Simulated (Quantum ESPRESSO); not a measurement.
# Collinear magnetic orders of MnCoO3 with Quantum ESPRESSO, part 2 of 3

Aim: find out which collinear order of MnCoO3 costs least.

Quantum ESPRESSO 7.5; PBE with U = 3.5 eV on Co d and U = 4 eV on Mn d (ortho-atomic projectors); plane waves with GBRV 1.5 PBE potentials, no spin-orbit coupling.

So far, absolute magnetization (μB): step 2 (start 1: ferro ++++) 12.7.

## (3) Start 2: antiferro +−+−

File pw.in:

```
&CONTROL
  calculation = 'scf'
  prefix = 'pwscf'
  outdir = './tmp'
  pseudo_dir = './pseudo'
  disk_io = 'nowf'
/
&SYSTEM
  ibrav = 0
  celldm(1) = 8
  nat = 10
  ntyp = 5
  ecutwfc = 40
  ecutrho = 280
  nbnd = 64
  occupations = 'smearing'
  smearing = 'fd'
  degauss = 0.00367493
  nspin = 2
  starting_magnetization(1) = 0.3
  starting_magnetization(2) = -0.3
  starting_magnetization(3) = 0.1765
  starting_magnetization(4) = -0.1765
  starting_magnetization(5) = 0
/
&ELECTRONS
  conv_thr = 2d-08
  electron_maxstep = 150
  mixing_beta = 0.3
/
ATOMIC_SPECIES
Mn1    54.9380 mn_pbe_v1.5.uspp.F.UPF
Mn2    54.9380 mn_pbe_v1.5.uspp.F.UPF
Co1    58.9332 co_pbe_v1.2.uspp.F.UPF
Co2    58.9332 co_pbe_v1.2.uspp.F.UPF
O      15.9990 o_pbe_v1.2.uspp.F.UPF
CELL_PARAMETERS alat
   0.5817905606227    0.3358969367921    1.0813843777135
  -0.5817905606227    0.3358969367921    1.0813843777135
   0.0000000000000   -0.6717938735842    1.0813843777135
ATOMIC_POSITIONS crystal
Mn1     0.1579004700    0.1579004700    0.1579004700
Mn2     0.8420995300    0.8420995300    0.8420995300
Co1     0.3575765300    0.3575765300    0.3575765300
Co2     0.6424234700    0.6424234700    0.6424234700
O       0.9468011200    0.5611167400    0.2256569800
O       0.2256569800    0.9468011200    0.5611167400
O       0.5611167400    0.2256569800    0.9468011200
O       0.0531988800    0.4388832600    0.7743430200
O       0.4388832600    0.7743430200    0.0531988800
O       0.7743430200    0.0531988800    0.4388832600
K_POINTS automatic
6 6 6 0 0 0
HUBBARD {ortho-atomic}
U Mn1-3d 4.0000
U Mn2-3d 4.0000
U Co1-3d 3.5000
U Co2-3d 3.5000
```

Run with:

```console
$ OMP_NUM_THREADS=1 mpirun -n 4 pw.x -nk 4 -in pw.in > pw.out
```

Log:

```text
[banner, memory and clock lines left out]
Program PWSCF v.7.5 starts

     Message from routine setup:
     using ibrav=0 with symmetry is DISCOURAGED, use correct ibrav instead

     bravais-lattice index     =            0
     lattice parameter (alat)  =       8.0000  a.u.
     unit-cell volume          =     649.1933 (a.u.)^3
     number of atoms/cell      =           10
     number of atomic types    =            5
     number of electrons       =       100.00
     number of Kohn-Sham states=           64
     kinetic-energy cutoff     =      40.0000  Ry
     charge density cutoff     =     280.0000  Ry
     scf convergence threshold =      2.0E-08
     mixing beta               =       0.3000
     number of iterations used =            8  plain     mixing
     Exchange-correlation= SLA  PW   PBE  PBE
                           (   1   4   3   4   0   0   0)
     Hubbard projectors: ortho-atomic
     Hubbard parameters of DFT+U (Dudarev formulation) in eV:
     U(Mn1-3d) =  4.0000
     U(Mn2-3d) =  4.0000
     U(Co1-3d) =  3.5000
     U(Co2-3d) =  3.5000

     Internal variables: lda_plus_u =T, lda_plus_u_kind = 0

     Internal variables: orbital_resolved =F, hub_pot_fix =F, apply_U = F

     celldm(1)=   8.000000  celldm(2)=   0.000000  celldm(3)=   0.000000
     celldm(4)=   0.000000  celldm(5)=   0.000000  celldm(6)=   0.000000

     crystal axes: (cart. coord. in units of alat)
               a(1) = (   0.581791   0.335897   1.081384 )
               a(2) = (  -0.581791   0.335897   1.081384 )
               a(3) = (   0.000000  -0.671794   1.081384 )

     reciprocal axes: (cart. coord. in units 2 pi/alat)
               b(1) = (  0.859416  0.496184  0.308247 )
               b(2) = ( -0.859416  0.496184  0.308247 )
               b(3) = ( -0.000000 -0.992368  0.308247 )

     PseudoPot. # 1 for Mn read from file:
     mn_pbe_v1.5.uspp.F.UPF
     Pseudo is Ultrasoft + core correction, Zval = 15.0

     PseudoPot. # 2 for Mn read from file:
     mn_pbe_v1.5.uspp.F.UPF
     Pseudo is Ultrasoft + core correction, Zval = 15.0

     PseudoPot. # 3 for Co read from file:
     co_pbe_v1.2.uspp.F.UPF
     Pseudo is Ultrasoft + core correction, Zval = 17.0

     PseudoPot. # 4 for Co read from file:
     co_pbe_v1.2.uspp.F.UPF
     Pseudo is Ultrasoft + core correction, Zval = 17.0

     PseudoPot. # 5 for O  read from file:
     o_pbe_v1.2.uspp.F.UPF
     Pseudo is Ultrasoft + core correction, Zval =  6.0

     atomic species   valence    mass     pseudopotential
     Mn1              15.00    54.93800     Mn( 1.00)
     Mn2              15.00    54.93800     Mn( 1.00)
     Co1              17.00    58.93320     Co( 1.00)
     Co2              17.00    58.93320     Co( 1.00)
     O                 6.00    15.99900     O ( 1.00)

     Starting magnetic structure
     atomic species   magnetization
     Mn1             0.300
     Mn2            -0.300
     Co1             0.176
     Co2            -0.176
     O               0.000

      3 Sym. Ops. (no inversion) found

   Cartesian axes

     site n.     atom                  positions (alat units)
         1        Mn1    tau(   1) = (  -0.0000000   0.0000000   0.5122533  )
         2        Mn2    tau(   2) = (   0.0000000   0.0000000   2.7318998  )
         3        Co1    tau(   3) = (  -0.0000000   0.0000000   1.1600330  )
         4        Co2    tau(   4) = (  -0.0000000  -0.0000000   2.0841201  )
         5        O      tau(   5) = (   0.2243875   0.3549100   1.8746607  )
         6        O      tau(   6) = (  -0.4195549   0.0168703   1.8746607  )
         7        O      tau(   7) = (   0.1951673  -0.3717803   1.8746607  )
         8        O      tau(   8) = (  -0.2243875  -0.3549100   1.3694924  )
         9        O      tau(   9) = (  -0.1951673   0.3717803   1.3694924  )
        10        O      tau(  10) = (   0.4195549  -0.0168703   1.3694924  )

     number of k points=    40  Fermi-Dirac smearing, width (Ry)=  0.0037
                       cart. coord. in units 2pi/alat
        k(    1) = (   0.0000000   0.0000000   0.0000000), wk =   0.0046296
        k(    2) = (  -0.0000000  -0.1653946   0.0513745), wk =   0.0277778
        k(    3) = (  -0.0000000  -0.3307893   0.1027490), wk =   0.0277778
        k(    4) = (   0.0000000   0.4961839  -0.1541234), wk =   0.0138889
        k(    5) = (  -0.1432360  -0.0826973   0.1027490), wk =   0.0277778
        [... 35 further k-points ...]

     Dense  grid:    51401 G-vectors     FFT dimensions: (  60,  60,  60)

     Smooth grid:    22277 G-vectors     FFT dimensions: (  45,  45,  45)

     Check: negative core charge=   -0.000042
     Generating pointlists ...
     new r_m :   0.1849 (alat units)  1.4795 (a.u.) for type    1
     new r_m :   0.1849 (alat units)  1.4795 (a.u.) for type    2
     new r_m :   0.1936 (alat units)  1.5485 (a.u.) for type    3
     new r_m :   0.1936 (alat units)  1.5485 (a.u.) for type    4
     new r_m :   0.1849 (alat units)  1.4795 (a.u.) for type    5

     Initial potential from superposition of free atoms

     starting charge      96.9998, renormalised to     100.0000

     STARTING HUBBARD OCCUPATIONS:

     =================== HUBBARD OCCUPATIONS ===================
     ------------------------ ATOM    1 ------------------------
     Tr[ns(  1)] (up, down, total) =   5.00000  0.00000  5.00000
     Atomic magnetic moment for atom   1 =   5.00000
     [... lines left out ...]
     ------------------------ ATOM    2 ------------------------
     Tr[ns(  2)] (up, down, total) =   0.00000  5.00000  5.00000
     Atomic magnetic moment for atom   2 =  -5.00000
     [... lines left out ...]
     ------------------------ ATOM    3 ------------------------
     Tr[ns(  3)] (up, down, total) =   5.00000  2.00000  7.00000
     Atomic magnetic moment for atom   3 =   3.00000
     [... lines left out ...]
     ------------------------ ATOM    4 ------------------------
     Tr[ns(  4)] (up, down, total) =   2.00000  5.00000  7.00000
     Atomic magnetic moment for atom   4 =  -3.00000
     [... lines left out ...]
     Number of occupied Hubbard levels =   24.0000

     Atomic wfc used for Hubbard projectors are orthogonalized

     Starting wfcs are   76 randomized atomic wfcs

     Self-consistent Calculation

     iteration #  1     ecut=    40.00 Ry     beta= 0.30
     Davidson diagonalization with overlap
     ethr =  1.00E-02,  avg # of iterations =  2.5

     =================== HUBBARD OCCUPATIONS ===================
     ------------------------ ATOM    1 ------------------------
     Tr[ns(  1)] (up, down, total) =   4.78277  0.31367  5.09644
     Atomic magnetic moment for atom   1 =   4.46910
     [... lines left out ...]
     ------------------------ ATOM    2 ------------------------
     Tr[ns(  2)] (up, down, total) =   0.31366  4.78274  5.09640
     Atomic magnetic moment for atom   2 =  -4.46908
     [... lines left out ...]
     ------------------------ ATOM    3 ------------------------
     Tr[ns(  3)] (up, down, total) =   4.84557  0.36117  5.20674
     Atomic magnetic moment for atom   3 =   4.48439
     [... lines left out ...]
     ------------------------ ATOM    4 ------------------------
     Tr[ns(  4)] (up, down, total) =   0.36116  4.84556  5.20672
     Atomic magnetic moment for atom   4 =  -4.48440
     [... lines left out ...]
     Number of occupied Hubbard levels =   20.6063

     total energy              =   -1209.13678453 Ry
     estimated scf accuracy    <      12.54138893 Ry

     total magnetization       =     0.00 Bohr mag/cell
     absolute magnetization    =    18.01 Bohr mag/cell

     iteration #  2     ecut=    40.00 Ry     beta= 0.30
     Davidson diagonalization with overlap
     ethr =  1.00E-02,  avg # of iterations =  2.0

     total energy              =   -1209.40500972 Ry
     estimated scf accuracy    <      41.33562021 Ry

     total magnetization       =    -0.00 Bohr mag/cell
     absolute magnetization    =     3.29 Bohr mag/cell

     [... further iterations left out ...]

     iteration # 25     ecut=    40.00 Ry     beta= 0.30
     Davidson diagonalization with overlap
     ethr =  8.45E-11,  avg # of iterations =  1.5

     total energy              =   -1212.73999123 Ry
     estimated scf accuracy    <       0.00000004 Ry

     total magnetization       =    -0.00 Bohr mag/cell
     absolute magnetization    =    12.42 Bohr mag/cell

     iteration # 26     ecut=    40.00 Ry     beta= 0.30
     Davidson diagonalization with overlap
     ethr =  3.86E-11,  avg # of iterations =  1.2

     Magnetic moment per site  (integrated on atomic sphere of radius R)
     atom   1 (R=0.185)  charge= 11.6993  magn=  2.7186
     atom   2 (R=0.185)  charge= 11.6993  magn= -2.7187
     atom   3 (R=0.194)  charge= 14.2685  magn=  2.5224
     atom   4 (R=0.194)  charge= 14.2685  magn= -2.5224
     atom   5 (R=0.185)  charge=  5.2750  magn= -0.0124
     atom   6 (R=0.185)  charge=  5.2750  magn= -0.0124
     atom   7 (R=0.185)  charge=  5.2750  magn= -0.0124
     atom   8 (R=0.185)  charge=  5.2750  magn=  0.0125
     atom   9 (R=0.185)  charge=  5.2750  magn=  0.0125
     atom  10 (R=0.185)  charge=  5.2750  magn=  0.0125

     End of self-consistent calculation

     =================== HUBBARD OCCUPATIONS ===================
     ------------------------ ATOM    1 ------------------------
     Tr[ns(  1)] (up, down, total) =   4.08423  0.95900  5.04323
     Atomic magnetic moment for atom   1 =   3.12523
     [... lines left out ...]
     ------------------------ ATOM    2 ------------------------
     Tr[ns(  2)] (up, down, total) =   0.95897  4.08426  5.04323
     Atomic magnetic moment for atom   2 =  -3.12529
     [... lines left out ...]
     ------------------------ ATOM    3 ------------------------
     Tr[ns(  3)] (up, down, total) =   4.94219  2.27431  7.21649
     Atomic magnetic moment for atom   3 =   2.66788
     [... lines left out ...]
     ------------------------ ATOM    4 ------------------------
     Tr[ns(  4)] (up, down, total) =   2.27430  4.94218  7.21649
     Atomic magnetic moment for atom   4 =  -2.66788
     [... lines left out ...]
     Number of occupied Hubbard levels =   24.5194

     [... lines left out ...]
     the Fermi energy is    11.7668 ev

!    total energy              =   -1212.73999125 Ry
     estimated scf accuracy    <       0.00000002 Ry
     smearing contrib. (-TS)   =      -0.00000001 Ry
     internal energy E=F+TS    =   -1212.73999124 Ry

     The total energy is F=E-TS. E is the sum of the following terms:
     one-electron contribution =    -666.50978517 Ry
     hartree contribution      =     386.26491264 Ry
     xc contribution           =    -162.51347041 Ry
     ewald contribution        =    -770.45047673 Ry
     Hubbard energy            =       0.46882843 Ry

     total magnetization       =    -0.00 Bohr mag/cell
     absolute magnetization    =    12.42 Bohr mag/cell

     convergence has been achieved in  26 iterations
```

It took 2.7 min on 4 MPI ranks of Intel Xeon Platinum 8488C (Sapphire Rapids), shared host; peak memory 0.94 GiB.

Spin moment in the atom's sphere by atom:

| atom | spin moment in the atom's sphere (μB) |
| --- | --- |
| Mn1 | 2.72 |
| Mn2 | -2.72 |
| Co3 | 2.52 |
| Co4 | -2.52 |
| O5 | -0.01 |
| O6 | -0.01 |
| O7 | -0.01 |
| O8 | 0.01 |
| O9 | 0.01 |
| O10 | 0.01 |

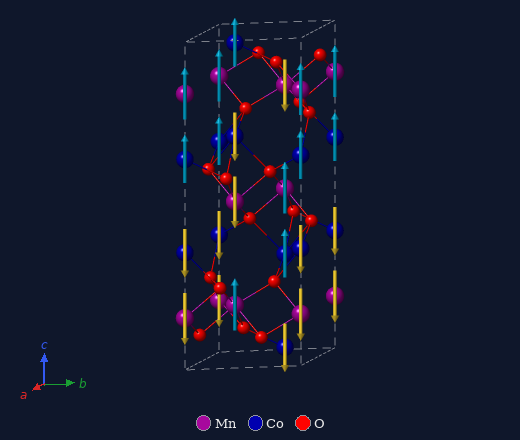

Spin moment in the atom's sphere as arrows, the longest 2.72 μB. Up and down stand for the sign. Arrows give size and sign along the axis of quantisation, drawn up and down the page. The two directions have two colours. Bonds to atoms that aren't drawn are left out. Some periodic images of atoms are drawn too.

Read from the output:

* smearing term TS: 1.21e-7 eV
* magnetization: 0 μB
* absolute magnetization: 12.42 μB
* final state: antiferromagnetic

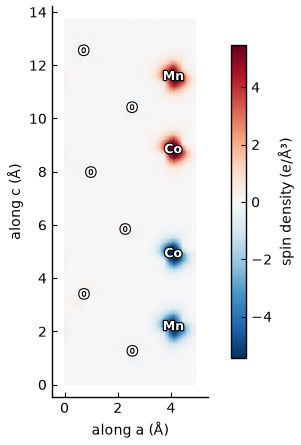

Spin density in the ac plane of the conventional cell at fractional y = 0.000, with atoms of Mn and Co and O within 0.2 Å of it. The map starts off the cell's origin, so that atoms lie inside it.

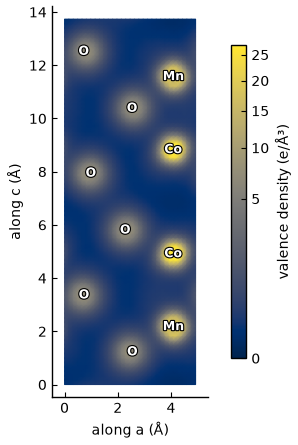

Valence density in the ac plane of the conventional cell at fractional y = 0.000, with atoms of Mn and Co and O within 0.2 Å of it. It is the smooth field of the valence electrons, not physical close to the nuclei. The map starts off the cell's origin, so that atoms lie inside it. The colour scale is stretched toward low values.

## (4) Run 3, typed as antiferro +−−+

Changes to pw.in since step 3:

```diff
@@ -21,4 +21,4 @@
   starting_magnetization(2) = -0.3
-  starting_magnetization(3) = 0.1765
-  starting_magnetization(4) = -0.1765
+  starting_magnetization(3) = -0.1765
+  starting_magnetization(4) = 0.1765
   starting_magnetization(5) = 0
```

Log:

```text
     [... lines left out ...]
Program PWSCF v.7.5 starts
     [... lines left out ...]
     number of atoms/cell      =           10
     [... lines left out ...]
     number of electrons       =       100.00
     number of Kohn-Sham states=           64
     kinetic-energy cutoff     =      40.0000  Ry
     charge density cutoff     =     280.0000  Ry
     scf convergence threshold =      2.0E-08
     [... lines left out ...]
      3 Sym. Ops. (no inversion) found
     [... lines left out ...]
     number of k points=    40  Fermi-Dirac smearing, width (Ry)=  0.0037
     [... lines left out ...]
     iteration # 27     ecut=    40.00 Ry     beta= 0.30
     [... lines left out ...]
     Magnetic moment per site  (integrated on atomic sphere of radius R)
     atom   1 (R=0.185)  charge= 11.7017  magn=  2.7934
     atom   2 (R=0.185)  charge= 11.7017  magn= -2.7934
     atom   3 (R=0.194)  charge= 14.2654  magn= -2.5019
     atom   4 (R=0.194)  charge= 14.2654  magn=  2.5019
     atom   5 (R=0.185)  charge=  5.2751  magn=  0.0005
     atom   6 (R=0.185)  charge=  5.2751  magn=  0.0005
     atom   7 (R=0.185)  charge=  5.2751  magn=  0.0005
     atom   8 (R=0.185)  charge=  5.2751  magn= -0.0005
     atom   9 (R=0.185)  charge=  5.2751  magn= -0.0005
     atom  10 (R=0.185)  charge=  5.2751  magn= -0.0005
     [... lines left out ...]
     Tr[ns(  1)] (up, down, total) =   4.12497  0.91346  5.03843
     [... lines left out ...]
     Tr[ns(  2)] (up, down, total) =   0.91346  4.12497  5.03843
     [... lines left out ...]
     Tr[ns(  3)] (up, down, total) =   2.28287  4.93083  7.21370
     [... lines left out ...]
     Tr[ns(  4)] (up, down, total) =   4.93083  2.28286  7.21370
     [... lines left out ...]
     the Fermi energy is    11.8302 ev
!    total energy              =   -1212.74900401 Ry
     estimated scf accuracy    <       0.00000002 Ry
     smearing contrib. (-TS)   =      -0.00000002 Ry
     [... lines left out ...]
     total magnetization       =    -0.00 Bohr mag/cell
     absolute magnetization    =    12.57 Bohr mag/cell
     convergence has been achieved in  27 iterations
```

It took 2.8 min on 4 MPI ranks; peak memory 0.91 GiB.

Spin moment in the atom's sphere by atom:

| atom | spin moment in the atom's sphere (μB) |
| --- | --- |
| Mn1 | 2.79 |
| Mn2 | -2.79 |
| Co3 | -2.50 |
| Co4 | 2.50 |
| O5 | 0.00 |
| O6 | 0.00 |
| O7 | 0.00 |
| O8 | 0.00 |
| O9 | 0.00 |
| O10 | 0.00 |

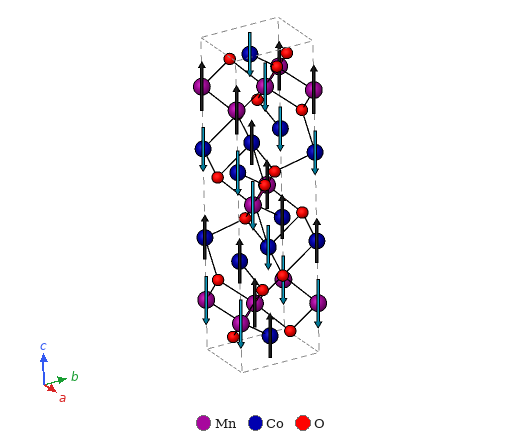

Spin moment in the atom's sphere as arrows, the longest 2.79 μB. Up and down stand for the sign. Arrows give size and sign along the axis of quantisation, drawn up and down the page. The two directions have two colours. Bonds to atoms that aren't drawn are left out. Some periodic images of atoms are drawn too.

Read from the output:

| Quantity | Value |
| --- | --- |
| smearing term TS | 2.52e-7 eV |
| magnetization | 0 μB |
| absolute magnetization | 12.57 μB |
| final state | antiferromagnetic |

## (5) Run 4, typed as ferri +++−

Changes to pw.in since step 4:

```diff
@@ -11,6 +11,6 @@
   nat = 10
-  ntyp = 5
+  ntyp = 4
   ecutwfc = 40
   ecutrho = 280
-  nbnd = 64
+  nbnd = 69
   occupations = 'smearing'
@@ -20,6 +20,5 @@
   starting_magnetization(1) = 0.3
-  starting_magnetization(2) = -0.3
+  starting_magnetization(2) = 0.1765
   starting_magnetization(3) = -0.1765
-  starting_magnetization(4) = 0.1765
-  starting_magnetization(5) = 0
+  starting_magnetization(4) = 0
 /
@@ -31,4 +30,3 @@
 ATOMIC_SPECIES
-Mn1    54.9380 mn_pbe_v1.5.uspp.F.UPF
-Mn2    54.9380 mn_pbe_v1.5.uspp.F.UPF
+Mn     54.9380 mn_pbe_v1.5.uspp.F.UPF
 Co1    58.9332 co_pbe_v1.2.uspp.F.UPF
@@ -41,4 +39,4 @@
 ATOMIC_POSITIONS crystal
-Mn1     0.1579004700    0.1579004700    0.1579004700
-Mn2     0.8420995300    0.8420995300    0.8420995300
+Mn      0.1579004700    0.1579004700    0.1579004700
+Mn      0.8420995300    0.8420995300    0.8420995300
 Co1     0.3575765300    0.3575765300    0.3575765300
@@ -54,4 +52,3 @@
 HUBBARD {ortho-atomic}
-U Mn1-3d 4.0000
-U Mn2-3d 4.0000
+U Mn-3d 4.0000
 U Co1-3d 3.5000
```

Log:

```text
     [... lines left out ...]
Program PWSCF v.7.5 starts
     [... lines left out ...]
     number of atoms/cell      =           10
     [... lines left out ...]
     number of electrons       =       100.00
     number of Kohn-Sham states=           69
     kinetic-energy cutoff     =      40.0000  Ry
     charge density cutoff     =     280.0000  Ry
     scf convergence threshold =      2.0E-08
     [... lines left out ...]
      3 Sym. Ops. (no inversion) found
     [... lines left out ...]
     number of k points=    40  Fermi-Dirac smearing, width (Ry)=  0.0037
     [... lines left out ...]
     iteration # 31     ecut=    40.00 Ry     beta= 0.30
     [... lines left out ...]
     Magnetic moment per site  (integrated on atomic sphere of radius R)
     atom   1 (R=0.185)  charge= 11.7003  magn=  2.7635
     atom   2 (R=0.185)  charge= 11.7036  magn=  2.8336
     atom   3 (R=0.194)  charge= 14.2651  magn=  2.4806
     atom   4 (R=0.194)  charge= 14.2684  magn= -2.5369
     atom   5 (R=0.185)  charge=  5.2746  magn= -0.0794
     atom   6 (R=0.185)  charge=  5.2746  magn= -0.0794
     atom   7 (R=0.185)  charge=  5.2746  magn= -0.0794
     atom   8 (R=0.185)  charge=  5.2750  magn= -0.0682
     atom   9 (R=0.185)  charge=  5.2750  magn= -0.0682
     atom  10 (R=0.185)  charge=  5.2750  magn= -0.0682
     [... lines left out ...]
     Tr[ns(  1)] (up, down, total) =   4.10765  0.93290  5.04055
     [... lines left out ...]
     Tr[ns(  2)] (up, down, total) =   4.14624  0.89050  5.03674
     [... lines left out ...]
     Tr[ns(  3)] (up, down, total) =   4.91860  2.29056  7.20916
     [... lines left out ...]
     Tr[ns(  4)] (up, down, total) =   2.27028  4.95091  7.22118
     [... lines left out ...]
     the Fermi energy is    11.7168 ev
!    total energy              =   -1212.74840615 Ry
     estimated scf accuracy    <       0.00000001 Ry
     smearing contrib. (-TS)   =      -0.00000018 Ry
     [... lines left out ...]
     total magnetization       =     6.00 Bohr mag/cell
     absolute magnetization    =    12.61 Bohr mag/cell
     convergence has been achieved in  31 iterations
```

The job ended after 3.4 min (4 MPI ranks; peak memory 0.95 GiB).

Read from the output:

```
smearing term TS       : 2.46e-6 eV
magnetization          : 6 μB
absolute magnetization : 12.61 μB
final state            : ferrimagnetic
largest moment         : 2.834 μB
```

(Continued in part 3 of 3.)

[Logs and program files are shortened in this print: banners, set-up blocks, solver, clock and traceback lines can be left out without a mark of their own.]

[Logs are printed without paths, hosts, clocks, repeated set-up lines and the standing remarks that a program may print on its own settings, such as how far it seeks lower states.]

[Hosts, paths, dates, database ids (printed as entryN), source tags and the programs' standing remarks are cut or masked in the printed files.]

[Where a cell is said to come from a database of computed structures, the database is the Materials Project.]
